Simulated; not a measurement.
# SbH₂+ (triplet): one geometry, many settings

Aim: run SbH₂+ (triplet) at one geometry under a spread of methods and options, and see what each costs and gives.

Computed with an electronic-structure code, Gaussian basis. Level: the settings change from run to run.

16 further runs of the same task are left out: 6 that didn't finish, 10 set aside as unsound or not needed.

## Step 1: What is computed

The geometry is a PBE0/def2-TZVP stationary point (not a proven minimum). No spin-orbit coupling is included. Elements past krypton take def2 core potentials.

3 atoms, charge 1, spin multiplicity 3.

Atoms are counted from 1 here; the program's logs count them from 0.

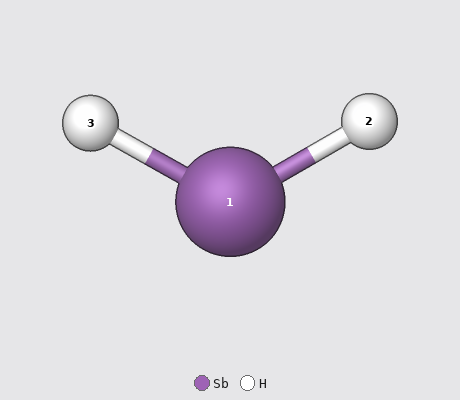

The structure; antimony purple, hydrogen white; atoms are numbered from 1 in the order of the file.

## Step 2: CCSD on ROHF/def2-SVP

The input, in.yaml:

```yaml
crystal:
  periodic: [false, false, false]
  atoms:
    - {symbol: Sb, position_ang: [0.000000, -0.013638, 0.000000]}
    - {symbol: H, position_ang: [0.000000, 0.823741, -1.468803]}
    - {symbol: H, position_ang: [0.000000, 0.823741, 1.468803]}
basis:
  gaussian: {orbitals: def2-SVP, point_charges: [{charge: 0.50, position_ang: [4.131, 0.529, -0.294]}]}
total_charge: 1
magnetization: {spin_polarized: false, initial_magnetization: 2}
correlation: {method: ccsd, electrons: outside_noble_gas}
scf: {lower_state_search: light}
```

Command:

```console
dft run in.yaml --threads 1 --pin off --events-out ev --progress --plain --max-ram 2393MiB
```

What it wrote:

```text
Functional definition: HF
  name "HF"
  cite "Fock, Z. Phys. 61, 126 (1930) doi:10.1007/BF01340294"
  parent pbe
  exchange = exact_x
  correlation = 0
436 factors; integrals over basis functions are off by at most 5.6e-4 eV
mean field evaluation 1: about -6530.4879 eV, gradient 6.7e0 eV
mean field evaluation 2: about -6530.5119 eV, gradient 6.7e0 eV
mean field evaluation 4: about -6530.8999 eV, gradient 4.7e-1 eV
mean field evaluation 8: about -6530.9041 eV, gradient 3.8e-2 eV
mean field evaluation 16: about -6530.4879 eV, gradient 6.7e0 eV
mean field -6530.90412333 eV, -240.0062997265 hartree, gradient 1.3e-6 eV, S^2 2.000000; 0 other end points of the search recorded, 0 dependent functions left out
mean field evaluation 32: about -6530.9743 eV, gradient 1.4e-4 eV
9 core orbitals not correlated: weight in the atoms' cores, before any rotation towards them, 1.000 or more for the frozen orbitals, at most 0.000 for the correlated occupied ones
reference -6530.90412333 eV, -240.0062997265 hartree; 4, 2 occupied and 23, 25 virtual orbitals, 436 factors
second order -1.81028001 eV of doubles, -0.03286860 eV of singles
cycle   1  -2.22587978 eV  change   -3.8e-1 eV  update   5.2e-2
cycle   2  -2.39271227 eV  change   -1.7e-1 eV  update   2.2e-2
cycle   3  -2.40316642 eV  change   -1.0e-2 eV  update   6.5e-3
cycle   4  -2.40413786 eV  change   -9.7e-4 eV  update   1.9e-3
cycle   5  -2.40397209 eV  change    1.7e-4 eV  update   6.8e-4
cycle   6  -2.40393789 eV  change    3.4e-5 eV  update   1.7e-4
cycle   7  -2.40400933 eV  change   -7.1e-5 eV  update   4.4e-5
cycle   8  -2.40400103 eV  change    8.3e-6 eV  update   1.5e-5
cycle   9  -2.40399538 eV  change    5.6e-6 eV  update   5.7e-6
Total energy: -6533.30811871 eV, -240.0946449273 hartree
```

It took 0.36 s on 1 thread of Intel Xeon 6975P-C, shared host.

From the report: correlation -2.4040 eV; T1 0.018; largest double amplitude 0.06.

## Step 3: HF/def2-mTZVP

The input, in.yaml:

```yaml
crystal:
  periodic: [false, false, false]
  atoms:
    - {symbol: Sb, position_ang: [0.000000, -0.013638, 0.000000]}
    - {symbol: H, position_ang: [0.000000, 0.823741, -1.468803]}
    - {symbol: H, position_ang: [0.000000, 0.823741, 1.468803]}
basis:
  gaussian: {orbitals: def2-mTZVP}
total_charge: 1
magnetization: {spin_polarized: false, initial_magnetization: 2}
hamiltonian: {xc: hf}
output: {orbitals: {seedname: orbitals}}
```

Same command.

What it wrote:

```text
Functional definition: HF
  name "HF"
  cite "Fock, Z. Phys. 61, 126 (1930) doi:10.1007/BF01340294"
  parent pbe
  exchange = exact_x
  correlation = 0
486 factors; integrals over basis functions are off by at most 2.6e-4 eV
mean field evaluation 1: about -6532.0548 eV, gradient 7.3e0 eV
mean field evaluation 2: about -6532.0567 eV, gradient 7.3e0 eV
mean field evaluation 4: about -6532.5075 eV, gradient 7.0e-1 eV
mean field evaluation 8: about -6532.5145 eV, gradient 3.9e-4 eV
mean field -6532.51450848 eV, -240.0654802892 hartree, gradient 1.4e-5 eV, S^2 2.000000; 0 other end points of the search recorded, 0 dependent functions left out
reference -6532.51450848 eV, -240.0654802892 hartree; 13, 11 occupied and 29, 31 virtual orbitals, 486 factors
Total energy: -6532.51450848 eV, -240.0654802892 hartree
```

Run time: 0.3 s. Hardware: 1 thread of Intel Xeon 6975P-C, shared host.

## Step 4: CASSCF(2,3)/def2-SVP

Edit in.yaml of step 3 so:

```diff
@@ -7,6 +7,6 @@
 basis:
-  gaussian: {orbitals: def2-mTZVP}
+  gaussian: {orbitals: def2-SVP}
 total_charge: 1
 magnetization: {spin_polarized: false, initial_magnetization: 2}
-hamiltonian: {xc: hf}
-output: {orbitals: {seedname: orbitals}}
+correlation: {active_space: {window: {electrons: 2, orbitals: 3}}}
+output: {forces: true}
```

The command is unchanged.

What it wrote, shortened:

```text
Functional definition: HF
  name "HF"
  cite "Fock, Z. Phys. 61, 126 (1930) doi:10.1007/BF01340294"
  parent pbe
[...]
436 factors; integrals over basis functions are off by at most 5.6e-4 eV
[...]
mean field -6532.55870762 eV, -240.0671045779 hartree, gradient 1.3e-6 eV, S^2 2.000000; 0 other end points of the search recorded, 0 dependent functions left out
reference -6532.55870762 eV, -240.0671045779 hartree; 13, 11 occupied and 23, 25 virtual orbitals, 436 factors
state -6532.55870762 eV, -240.0671045779 hartree
[...]
Total energy: -6532.55870762 eV, -240.0671045779 hartree
Atom 0 at     0.000000    -0.013638     0.000000 Å, force    -0.000000     0.333694    -0.000000 eV/Å
Atom 1 at     0.000000     0.823741    -1.468803 Å, force     0.000000    -0.166847     0.352585 eV/Å
Atom 2 at     0.000000     0.823741     1.468803 Å, force     0.000000    -0.166847    -0.352585 eV/Å
Dipole moment:     0.000000     0.072421    -0.000000 e Å
```

It took 0.42 s on 1 thread of Intel Xeon 6975P-C, shared host.

From the report: 9 determinants; active occupations 1.00, 1.00, 0.00. With so small a space the active step adds no correlation: the energy is the mean field's.

## Step 5: BCCD(T) on UHF/def2-SVP

Edit in.yaml of step 4 so:

```diff
@@ -9,4 +9,4 @@
 total_charge: 1
-magnetization: {spin_polarized: false, initial_magnetization: 2}
-correlation: {active_space: {window: {electrons: 2, orbitals: 3}}}
-output: {forces: true}
+magnetization: {spin_polarized: true, initial_magnetization: 2}
+correlation: {method: bccd_t, electrons: all}
+scf: {lower_state_search: light}
```

Same command.

What it wrote, shortened:

```text
Functional definition: HF
  name "HF"
  cite "Fock, Z. Phys. 61, 126 (1930) doi:10.1007/BF01340294"
  parent pbe
[...]
436 factors; integrals over basis functions are off by at most 5.6e-4 eV
[...]
mean field -6532.62897339 eV, -240.0696867972 hartree, gradient 3.0e-6 eV, S^2 2.005432; 0 other end points of the search recorded, 0 dependent functions left out
reference -6532.62897339 eV, -240.0696867972 hartree; 13, 11 occupied and 23, 25 virtual orbitals, 436 factors
second order -2.75249685 eV of doubles, -0.00000000 eV of singles
cycle   1  -3.11927164 eV  change   -3.7e-1 eV  update   5.4e-2
[...]
cycle   8  -3.30010501 eV  change   -9.6e-6 eV  update   2.1e-5
perturbative correction -0.08428167 eV, -0.0030972944 hartree
Total energy: -6536.01336008 eV, -240.1940607140 hartree
```

Wall time 0.96 s (1 thread of Intel Xeon 6975P-C, shared host).

From the report: ⟨S²⟩ of the determinant 2.005 (pure triplet: 2.00); correlation -3.3844 eV; largest double amplitude 0.06.

## Step 6: CCSD(T) on ROHF/def2-SVP

Edit in.yaml of step 5 so:

```diff
@@ -9,4 +9,3 @@
 total_charge: 1
-magnetization: {spin_polarized: true, initial_magnetization: 2}
-correlation: {method: bccd_t, electrons: all}
-scf: {lower_state_search: light}
+magnetization: {spin_polarized: false, initial_magnetization: 2}
+correlation: {method: ccsd_t, electrons: all, diis_vectors: 2}
```

Launched as before.

What it wrote, shortened:

```text
Functional definition: HF
  name "HF"
  cite "Fock, Z. Phys. 61, 126 (1930) doi:10.1007/BF01340294"
  parent pbe
[...]
436 factors; integrals over basis functions are off by at most 5.6e-4 eV
[...]
mean field -6532.55870762 eV, -240.0671045779 hartree, gradient 1.3e-6 eV, S^2 2.000000; 0 other end points of the search recorded, 0 dependent functions left out
[...]
reference -6532.55870762 eV, -240.0671045779 hartree; 13, 11 occupied and 23, 25 virtual orbitals, 436 factors
second order -2.77605288 eV of doubles, -0.04967957 eV of singles
cycle   1  -3.18598743 eV  change   -3.6e-1 eV  update   5.4e-2
[...]
cycle  10  -3.37445783 eV  change    3.9e-6 eV  update   7.8e-6
perturbative correction -0.07946483 eV, -0.0029202788 hartree
Total energy: -6536.01263029 eV, -240.1940338947 hartree
```

Wall time 0.84 s (1 thread of Intel Xeon 6975P-C, shared host).

From the report: correlation -3.4539 eV; T1 0.010; largest double amplitude 0.06.

## Step 7: MRCISD+Q(6,4)/def2-SVP

Edit in.yaml of step 6 so:

```diff
@@ -10,2 +10,2 @@
 magnetization: {spin_polarized: false, initial_magnetization: 2}
-correlation: {method: ccsd_t, electrons: all, diis_vectors: 2}
+correlation: {method: fic_mrcisd_q, electrons: outside_noble_gas, active_space: {window: {electrons: 6, orbitals: 4}}}
```

Same command.

What it wrote, shortened:

```text
Functional definition: HF
  name "HF"
  cite "Fock, Z. Phys. 61, 126 (1930) doi:10.1007/BF01340294"
  parent pbe
[...]
436 factors; integrals over basis functions are off by at most 5.6e-4 eV
[...]
mean field -6532.55870762 eV, -240.0671045779 hartree, gradient 1.3e-6 eV, S^2 2.000000; 0 other end points of the search recorded, 0 dependent functions left out
reference -6532.55870762 eV, -240.0671045779 hartree; 13, 11 occupied and 23, 25 virtual orbitals, 436 factors
state -6532.55870762 eV, -240.0671045779 hartree
contracted CI cycle   1: correlation 0.00000000 eV, 0.0000000000 hartree, residual 1.07e1 eV
contracted CI cycle   2: correlation -2.21616430 eV, -0.0814425358 hartree, residual 2.12e0 eV
contracted CI cycle   3: correlation -2.31978166 eV, -0.0852504037 hartree, residual 5.57e-1 eV
contracted CI cycle   4: correlation -2.32676196 eV, -0.0855069249 hartree, residual 1.48e-1 eV
contracted CI cycle   5: correlation -2.32711588 eV, -0.0855199311 hartree, residual 3.47e-2 eV
contracted CI cycle   6: correlation -2.32713858 eV, -0.0855207656 hartree, residual 8.59e-3 eV
contracted CI cycle   7: correlation -2.32714032 eV, -0.0855208294 hartree, residual 2.75e-3 eV
contracted CI cycle   8: correlation -2.32714047 eV, -0.0855208350 hartree, residual 8.22e-4 eV
state -6532.55870762 eV, -240.0671045779 hartree; corrected -6535.03044020 eV, -240.1579390745 hartree
Total energy: -6535.03044020 eV, -240.1579390745 hartree
```

Wall time 0.45 s (1 thread of Intel Xeon 6975P-C, shared host).

From the report: 4 determinants; active occupations 2.00, 2.00, 1.00, 1.00.

## Step 8: MRCISD+Q(2,4)/def2-SVP

Edit in.yaml of step 7 so:

```diff
@@ -10,2 +10,2 @@
 magnetization: {spin_polarized: false, initial_magnetization: 2}
-correlation: {method: fic_mrcisd_q, electrons: outside_noble_gas, active_space: {window: {electrons: 6, orbitals: 4}}}
+correlation: {method: fic_mrcisd_q, electrons: outside_noble_gas, active_space: {window: {electrons: 2, orbitals: 4}, states: [{multiplicity: 3, weights: [1, 1, 0.5]}]}}
```

Same command.

What it wrote, shortened:

```text
Functional definition: HF
  name "HF"
  cite "Fock, Z. Phys. 61, 126 (1930) doi:10.1007/BF01340294"
  parent pbe
[...]
760 factors; integrals over basis functions are off by at most 1.7e-7 eV
[...]
mean field -6532.55875744 eV, -240.0671064086 hartree, gradient 1.3e-6 eV, S^2 2.000000; 0 other end points of the search recorded, 0 dependent functions left out
reference -6532.55875744 eV, -240.0671064086 hartree; 13, 11 occupied and 23, 25 virtual orbitals, 760 factors
state -6532.46449056 eV, -240.0636421646 hartree
state -6527.51390878 eV, -239.8817116398 hartree
state -6526.39776233 eV, -239.8406940143 hartree
contracted CI cycle   1: correlation 0.00000000 eV, 0.0000000000 hartree, residual 1.07e1 eV
contracted CI cycle   2: correlation -2.31083167 eV, -0.0849214975 hartree, residual 1.90e0 eV
[...]
contracted CI cycle   5: correlation -2.62762024 eV, -0.0965632626 hartree, residual 2.67e-1 eV
contracted CI cycle   6: correlation -2.62992082 eV, -0.0966478076 hartree, residual 1.31e-1 eV
contracted CI cycle   7: correlation -2.63052922 eV, -0.0966701658 hartree, residual 6.91e-2 eV
contracted CI cycle   8: correlation -2.63069546 eV, -0.0966762751 hartree, residual 3.04e-2 eV
contracted CI cycle   9: correlation -2.63072887 eV, -0.0966775030 hartree, residual 1.58e-2 eV
contracted CI cycle  10: correlation -2.63073696 eV, -0.0966778002 hartree, residual 6.43e-3 eV
contracted CI cycle  11: correlation -2.63073790 eV, -0.0966778347 hartree, residual 1.83e-3 eV
contracted CI cycle  12: correlation -2.63073799 eV, -0.0966778379 hartree, residual 5.59e-4 eV
contracted CI cycle  13: correlation -2.63073799 eV, -0.0966778381 hartree, residual 1.34e-4 eV
state -6526.39776233 eV, -239.8406940143 hartree; corrected -6529.38270048 eV, -239.9503884681 hartree
Total energy: -6532.15695266 eV, -240.0523403554 hartree
```

Run time: 0.96 s. Hardware: 1 thread of Intel Xeon 6975P-C, shared host.

From the report: 4 determinants; active occupations (of the averaged states) 1.00, 0.40, 0.40, 0.20.

## Step 9: MRCISD+Q(4,8)/def2-SVP

Edit in.yaml of step 8 so:

```diff
@@ -10,2 +10,3 @@
 magnetization: {spin_polarized: false, initial_magnetization: 2}
-correlation: {method: fic_mrcisd_q, electrons: outside_noble_gas, active_space: {window: {electrons: 2, orbitals: 4}, states: [{multiplicity: 3, weights: [1, 1, 0.5]}]}}
+correlation: {method: fic_mrcisd_q, electrons: outside_noble_gas, active_space: {window: {electrons: 4, orbitals: 8}}}
+scf: {lower_state_search: light}
```

The command is unchanged.

What it wrote, shortened:

```text
Functional definition: HF
  name "HF"
  cite "Fock, Z. Phys. 61, 126 (1930) doi:10.1007/BF01340294"
  parent pbe
[...]
436 factors; integrals over basis functions are off by at most 5.6e-4 eV
[...]
mean field -6532.55870762 eV, -240.0671045779 hartree, gradient 1.3e-6 eV, S^2 2.000000; 0 other end points of the search recorded, 0 dependent functions left out
reference -6532.55870762 eV, -240.0671045779 hartree; 13, 11 occupied and 23, 25 virtual orbitals, 436 factors
state -6533.49080753 eV, -240.1013586177 hartree
contracted CI cycle   1: correlation 0.00000000 eV, 0.0000000000 hartree, residual 8.63e0 eV
contracted CI cycle   2: correlation -1.38153291 eV, -0.0507703980 hartree, residual 2.07e0 eV
contracted CI cycle   3: correlation -1.47182925 eV, -0.0540887272 hartree, residual 7.08e-1 eV
contracted CI cycle   4: correlation -1.48206735 eV, -0.0544649706 hartree, residual 2.51e-1 eV
contracted CI cycle   5: correlation -1.48317932 eV, -0.0545058349 hartree, residual 8.00e-2 eV
contracted CI cycle   6: correlation -1.48328084 eV, -0.0545095656 hartree, residual 2.44e-2 eV
contracted CI cycle   7: correlation -1.48329173 eV, -0.0545099657 hartree, residual 8.80e-3 eV
contracted CI cycle   8: correlation -1.48329315 eV, -0.0545100180 hartree, residual 3.11e-3 eV
contracted CI cycle   9: correlation -1.48329334 eV, -0.0545100249 hartree, residual 1.16e-3 eV
state -6533.49080753 eV, -240.1013586177 hartree; corrected -6535.03429057 eV, -240.1580805731 hartree
Total energy: -6535.03429057 eV, -240.1580805731 hartree
```

Run time: 2.9 s. Hardware: 1 thread of Intel Xeon 6975P-C, shared host.

From the report: 390 determinants; active occupations 1.96, 1.00, 1.00, 0.03, 0.01, 0.00, 0.00, 0.00.

## Step 10: NEVPT2(2,9)/def2-SVP

Edit in.yaml of step 9 so:

```diff
@@ -10,3 +10,3 @@
 magnetization: {spin_polarized: false, initial_magnetization: 2}
-correlation: {method: fic_mrcisd_q, electrons: outside_noble_gas, active_space: {window: {electrons: 4, orbitals: 8}}}
-scf: {lower_state_search: light}
+correlation: {method: sc_nevpt2, electrons: valence, active_space: {window: {electrons: 2, orbitals: 9}, states: [{multiplicity: 3, weights: [1, 1]}], root: 1}}
+output: {forces: true}
```

Same command.

What it wrote, shortened:

```text
Functional definition: HF
  name "HF"
  cite "Fock, Z. Phys. 61, 126 (1930) doi:10.1007/BF01340294"
  parent pbe
[...]
760 factors; integrals over basis functions are off by at most 1.7e-7 eV
[...]
mean field -6532.55875744 eV, -240.0671064086 hartree, gradient 1.3e-6 eV, S^2 2.000000; 0 other end points of the search recorded, 0 dependent functions left out
reference -6532.55875744 eV, -240.0671064086 hartree; 13, 11 occupied and 23, 25 virtual orbitals, 760 factors
state -6532.58829720 eV, -240.0681919746 hartree
state -6527.62585739 eV, -239.8858256755 hartree
state -6532.58829720 eV, -240.0681919746 hartree; corrected -6534.98654695 eV, -240.1563260273 hartree
state -6527.62585739 eV, -239.8858256755 hartree; corrected -6530.24872852 eV, -239.9822144115 hartree
[...]
Total energy: -6530.24872852 eV, -239.9822144115 hartree
Atom 0 at     0.000000    -0.013638     0.000000 Å, force     0.000000     1.140596     0.000000 eV/Å
Atom 1 at     0.000000     0.823741    -1.468803 Å, force    -0.000000    -0.570298    -3.815468 eV/Å
Atom 2 at     0.000000     0.823741     1.468803 Å, force     0.000000    -0.570298     3.815468 eV/Å
Dipole moment:    -0.000000    -0.190837     0.000000 e Å
```

Wall time 1.6 s (1 thread of Intel Xeon 6975P-C, shared host).

From the report: 20 determinants; active occupations (of the averaged states) 0.99, 0.50, 0.50, 0.00, 0.00, 0.00, 0.00, 0.00, 0.00.

## Step 11: The runs in one table

Where basis and cores are those of an earlier FCI/def2-SVP run (-6535.0307 eV), and the state is the same kind, the miss against it is given.

| level | correlated | functions | energy (eV) | from FCI (meV) | time |
| --- | --- | --- | --- | --- | --- |
| CCSD on ROHF/def2-SVP (beside a point charge) | outside noble gas | 36 | -6533.3081 |  | 0.36 s |
| HF/def2-mTZVP |  | 42 | -6532.5145 |  | 0.3 s |
| CASSCF(2,3)/def2-SVP |  | 36 | -6532.5587 | 2472.0 | 0.42 s |
| BCCD(T) on UHF/def2-SVP | all | 36 | -6536.0134 |  | 0.96 s |
| CCSD(T) on ROHF/def2-SVP | all | 36 | -6536.0126 |  | 0.84 s |
| MRCISD+Q(6,4)/def2-SVP | outside noble gas | 36 | -6535.0304 | 0.3 | 0.45 s |
| MRCISD+Q(2,4)/def2-SVP (mean of several states) | outside noble gas | 36 | -6532.1570 |  | 0.96 s |
| MRCISD+Q(4,8)/def2-SVP | outside noble gas | 36 | -6535.0343 | -3.6 | 2.9 s |
| NEVPT2(2,9)/def2-SVP (excited root 1 of an average) | valence | 36 | -6530.2487 |  | 1.6 s |

## Step 12: What came out

| quantity | value |
| --- | --- |
| runs | 9 |
| quickest | HF/def2-mTZVP, 0.3 s |
| slowest | MRCISD+Q(4,8)/def2-SVP, 2.9 s |

**Reading.** Total energies in different bases, with other cores or another treatment of relativity can't be set against each other. MRCISD+Q(4,8)/def2-SVP took 10 times as long as HF/def2-mTZVP; the jobs differ in more than the method. Among the correlated runs with a miss given, it spans -4 to +0 meV. Hartree-Fock, CASSCF and CASCI lack dynamic correlation by design.
